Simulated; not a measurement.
## Run report: Pd, single-point calculation

Pd (Fm-3m, 1 atom in the cell), computed with DFT PBE, spin-orbit coupling, plane waves, PAW; levels and slopes on a dense k mesh at the converged density.

The structure derives from an entry of the Crystallography Open Database.

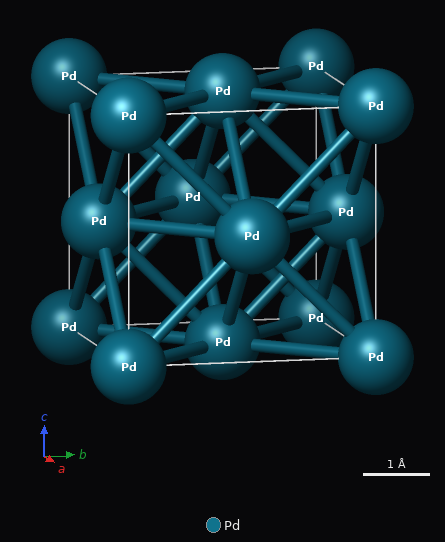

Figure 1. The input geometry (ball-and-stick view of the cell 4 times as large as that of the calculation, set on its symmetry axes, seen slightly off an axis).

### Input
```yaml
crystal:
  lattice:
    - [0.0, 1.9465, 1.9465]
    - [1.9465, 0.0, 1.9465]
    - [1.9465, 1.9465, 0.0]
  atoms:
    - { symbol: Pd, position: [0.0, 0.0, 0.0] }
basis:
  ecutwfc: 420
kpoints:
  mp_grid: { grid: [18, 18, 18] }
hamiltonian:
  xc: pbe
scf:
  occupations: { method: gaussian, width: 0.05 }
output:
  forces: true
  eigenvalues: true
  eigenstates:
    nscf_kmesh: { grid: [40, 40, 40] }
    top_band: c12
    de_dk: true
    localisation: false
  stress: true
checkpoint:
  write: ck
  compress: false
  write_wavefunctions: false
  write_every: 100000
magnetization:
  noncollinear: true
  spin_orbit: true
```

Machine: 2 threads of AMD EPYC (Zen 3), 32 GiB of memory available, shared host.

Command:
```bash
dft run input.yaml --threads 2 --pin off --max-ram 5120MiB --backend cpu --events-out ev --progress --plain --runs-dir out
```

### What the program printed
```
Engine: dft, x86_64-unknown-linux-gnu
Pseudopotentials: kind: paw_fr
Pseudopotential: Pd, paw_fr, valence charge 18, recommended cutoff 420 eV (normal), Pd.paw#standard-fr
Functional definition: PBE
  parameter kappa = 0.804
  parameter beta = 0.06672455060314922
  exchange = pbe_x(kappa = kappa, mu = beta*pi^2/3)
  correlation = pbe_c(beta = beta)
non-collinear run that drives no moment, with spin-orbit: no starting moment large enough to seed its density (crystal.atoms[].spin), no starting occupations that ask for one, no magnetisation constraint and no magnetic field, so the semilocal B_xc is pinned to zero
Crystal: 1 atoms, lattice volume = 14.750 Å³
Basis set: ecut = 420 eV, 283 PW (Γ), exchange–correlation on 40×40×40 points (8 copies of the dense FFT grid, shifted against one another)
Bands: 26, of which v1, the nominal top of the filled ones, is band 18 counted from 1 (17 counted from 0)
Symmetry: 48 space group operations + 48 with time reversal
Magnetic group: BNS 225.117 (UNI 1619), of the structure as read, at distance tolerance 2.5e-5 Å
k-points: 195 of 5832
Projection manifold: j_resolved (fully-relativistic pseudo-atomic orbitals)
Non-local potential: Pd, projectors of the file, l = 0: 2, l = 1: 4, l = 2: 4, l = 3: 2
PAW form: soft (Blöchl's): semilocal exchange-correlation on the pseudo side does not see the compensation charge
PAW one-centre angular grid: Pd, 590 points (default); XC on 64 Gauss nodes
Initial density: superposition of atomic densities (chi_scale 0.1, normalization cell)
Initial wavefunctions: pseudopotential atomic-orbital guess
Functional: x = pbe(κ = 0.804, μ = 0.2195149727645171), c = pbe(β = 0.06672455060314922)
SCF iter   1: F=—  HF=-6975.820622 eV  |F-HF|=—  |Δ(HF+E_count)|=         —  Δρ=1.53e-1  dr2=3.45e0  dr2_m=0.00e0 (ungated)  ethr=3.10e-3  |M|=0.00e0 ∫|m|=0.00e0 μB  |m|>n=0.0e0 m-floor=0.0e0 τ_xc=0.0e0  β_m=0.30  ⟨swp⟩=6.3  Hψ=11979  notcnv=0  defer=34
preconditioner: auto → none  [metal: Δε(μ)=0.008 eV  Ē_g=13.648 eV  σ=0.050 eV  W_gap=0.09  n_scr=8 (ndim 8)  ℏωp=30.6 eV  f_vac=0.000  D(μ)=2.41/eV (n_scr^D=50)  sad-step TF]
SCF iter   2: F=—  HF=-6975.216031 eV  |F-HF|=—  |Δ(HF+E_count)|=   6.05e-1  Δρ=9.06e-2  dr2=1.20e0  dr2_m=0.00e0 (ungated)  ethr=3.10e-3  |M|=0.00e0 ∫|m|=0.00e0 μB  |m|>n=0.0e0 m-floor=0.0e0 τ_xc=0.0e0  β_m=0.50  ⟨swp⟩=2.7  Hψ=4821  notcnv=0  defer=584
SCF iter   3: F=—  HF=-6974.908478 eV  |F-HF|=—  |Δ(HF+E_count)|=   3.08e-1  Δρ=1.71e-2  dr2=1.93e-2  dr2_m=0.00e0 (ungated)  ethr=3.10e-3  |M|=0.00e0 ∫|m|=0.00e0 μB  |m|>n=0.0e0 m-floor=0.0e0 τ_xc=0.0e0  β_m=0.70  ⟨swp⟩=2.1  Hψ=3679  notcnv=0  defer=584
SCF iter   4: F=—  HF=-6974.911588 eV  |F-HF|=—  |Δ(HF+E_count)|=   3.11e-3  Δρ=1.02e-3  dr2=5.55e-5  dr2_m=0.00e0 (ungated)  ethr=1.07e-4  |M|=0.00e0 ∫|m|=0.00e0 μB  |m|>n=0.0e0 m-floor=0.0e0 τ_xc=0.0e0  β_m=0.85  ⟨swp⟩=2.0  Hψ=5361  notcnv=0  defer=592
SCF iter   5: F=—  HF=-6974.911690 eV  |F-HF|=—  |Δ(HF+E_count)|=   1.03e-4  Δρ=5.10e-4  dr2=3.04e-5  dr2_m=0.00e0 (ungated)  ethr=3.08e-7  |M|=0.00e0 ∫|m|=0.00e0 μB  |m|>n=0.0e0 m-floor=0.0e0 τ_xc=0.0e0  β_m=0.89  ⟨swp⟩=2.9  Hψ=3489  notcnv=0  defer=592
SCF iter   6: F=—  HF=-6974.911685 eV  |F-HF|=—  |Δ(HF+E_count)|=   5.44e-6  Δρ=2.94e-5  dr2=1.21e-7  dr2_m=0.00e0 (ungated)  ethr=1.69e-7  |M|=0.00e0 ∫|m|=0.00e0 μB  |m|>n=0.0e0 m-floor=0.0e0 τ_xc=0.0e0  β_m=0.91  ⟨swp⟩=2.1  Hψ=3271  notcnv=0  defer=592
SCF iter   7: F=—  HF=-6974.911685 eV  |F-HF|=—  |Δ(HF+E_count)|=   2.92e-7  Δρ=1.54e-6  dr2=2.25e-10  dr2_m=0.00e0 (ungated)  ethr=6.73e-10  |M|=0.00e0 ∫|m|=0.00e0 μB  |m|>n=0.0e0 m-floor=0.0e0 τ_xc=0.0e0  β_m=0.90  ⟨swp⟩=2.2  Hψ=3354  notcnv=0  defer=592
SCF iter   8: F=-6974.911685 eV  HF=-6974.911685 eV  |F-HF|=1.82e-12  |Δ(HF+E_count)|=  4.82e-11  Δρ=2.34e-7  dr2=2.69e-12  dr2_m=0.00e0 (ungated)  ethr=1.00e-12  |M|=0.00e0 ∫|m|=0.00e0 μB  |m|>n=0.0e0 m-floor=0.0e0 τ_xc=0.0e0  ⟨swp⟩=9.9  Hψ=13062  notcnv=0
SCF 1 converged in 8 iterations: F = -6974.911685 eV  dr2 = 2.69e-12
  greatest PAW one-centre occupation: 0.999 electrons in one spin orbital (limit 2), on the Pd atom at site 0 (counted from 0), in its partial waves of l = 0
```

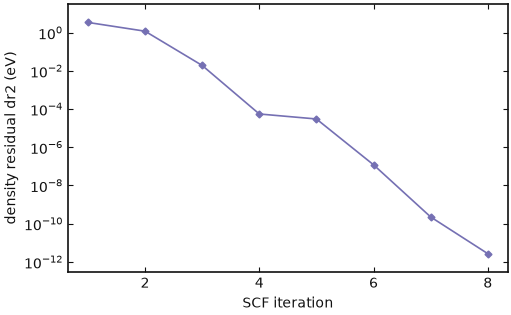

Figure 2. Convergence of the self-consistent field: density residual dr2 against the SCF iteration. The residual falls at every step.

```
NSCF: frozen V_eff on 1661 k-points
SCF converged after 8 iterations
Magnetization: |M| = 0.0000 μB,  M = (+0.0000, +0.0000, +0.0000) μB
Absolute magnetization: 0.0000 μB (∫|m|)
  site 0: m = (+0.0000, +0.0000, +0.0000) μB, |m| = 0.0000 μB  (R = 1.14 Å)
Free energy (F): -6974.911685 eV
Harris-Foulkes:  -6974.911685 eV  (|F-HF|=1.82e-12)
Internal energy: -6974.908510 eV  (E = F + TS)
E sigma→0 (E₀):  -6974.910098 eV
Entropy (-TS):   -0.003174 eV (-3.174 meV/atom)
Fermi energy:    19.831662 eV
--- Per-component energies (eV) ---
  E_band       = -136.986466
  E_kinetic    = 513.965718
  E_local      = -1747.987295  (includes V_loc(G=0)·N_el)
  E_nonlocal   = 215.924638
  E_hartree    = 711.002623
  E_xc         = -168.914644
  E_vxc        = -211.959336  (∫ρ·V_xc dr)
  E_paw        = -3751.583342  (= ΣΔE_a)
  E_vpaw       = -328.935741  (= ΣTr[D̂ρ^β])
  E_aug_tail   = 0.000238  (compensation charges beyond the density's cutoff)
  E_ewald      = -2747.316447
  E_smearing   = -0.003174  (= −TS)
  E_closure    = 0.000000  (closes the sum)
  Σ components = -6974.911685   (vs F -6974.911685, Δ=0.00e0)
--- Forces (eV/Å), atoms counted from 1 ---
  atom   1  Pd     0.00000000    -0.00000000     0.00000000
  max |Σ_I F_I| component: 7.89e-31 eV/Å
--- Stress (GPa, compression-positive) ---
        7.101925      -0.000000       0.000000
       -0.000000       7.101925      -0.000000
        0.000000       0.000000       7.101925
  P = ⅓ Tr σ = 7.1019 GPa (71.019 kbar)
--- Band table (eV; the first three rows and the last of 195) ---
  k-point 0: bands = ["-64.2906", "-64.2906", "-32.9247", "-32.9247", "-28.4048", "-28.4048", "-28.4048", "-28.4048", "12.6681", "12.6681", "16.8521", "16.8521", "16.8521", "16.8521", "17.1618", "17.1618", "18.6233", "18.6233", "18.6233", "18.6233", "36.8400", "36.8400", "41.3884", "41.3884", "41.6139", "41.6139"]
  k-point 1: bands = ["-64.2890", "-64.2890", "-32.9291", "-32.9291", "-28.4147", "-28.4147", "-28.4067", "-28.4067", "12.7808", "12.7808", "16.8391", "16.8391", "16.8842", "16.8842", "17.1800", "17.1800", "18.5971", "18.5971", "18.6122", "18.6122", "36.9603", "36.9603", "40.8038", "40.8038", "41.6087", "41.6087"]
  k-point 2: bands = ["-64.2842", "-64.2842", "-32.9419", "-32.9419", "-28.4432", "-28.4432", "-28.4124", "-28.4124", "13.1065", "13.1065", "16.7777", "16.7777", "16.9650", "16.9650", "17.2640", "17.2640", "18.5343", "18.5343", "18.5963", "18.5963", "37.2331", "37.2331", "39.3234", "39.3234", "41.9734", "41.9734"]
  k-point 194: bands = ["-64.2179", "-64.2179", "-33.1168", "-33.1168", "-28.7055", "-28.7055", "-28.6167", "-28.6167", "15.4279", "15.4279", "16.0624", "16.0624", "16.8150", "16.8150", "18.5649", "18.5649", "20.1261", "20.1261", "27.9445", "27.9445", "29.4719", "29.4719", "30.1850", "30.1850", "31.4654", "31.4654"]
--- Fermi surface from the table of eigenstates, both spin states counted (twice the sheets' area in a run without spin) ---
  How far the three rows differ hints at the mesh's error and does not bound it.
  reading                E - E_F (eV)   area (Å⁻²)  resistivity times mean free path along x, y, z (Ω·m²), under one mean free path over the surface
  by tetrahedra               -0.0048       70.991  4.3064e-16  4.3064e-16  4.3064e-16
  by the states' slopes       -0.0013       72.761  4.2016e-16  4.2016e-16  4.2016e-16
  on every second point       -0.0096       68.731  4.4480e-16  4.4480e-16  4.4480e-16
```

### Results in brief

- outcome: converged
- space group (tolerance 0.01 Å): Fm-3m (225)
- electrons treated: 18
- free energy: −6974.9117 eV
- Fermi energy: 19.832 eV
- net moment of the cell: 0.00 μB
- integrated absolute moment: 0.00 μB
- pressure: 7.10 GPa
- largest force (length of the vector): under 0.001 eV/Å
- wall time: 83 s (CPU time 2.7 min)
- peak memory: 0.88 GiB

The cell is under a pressure of 7.1 GPa at this level, so it is not at its equilibrium volume.
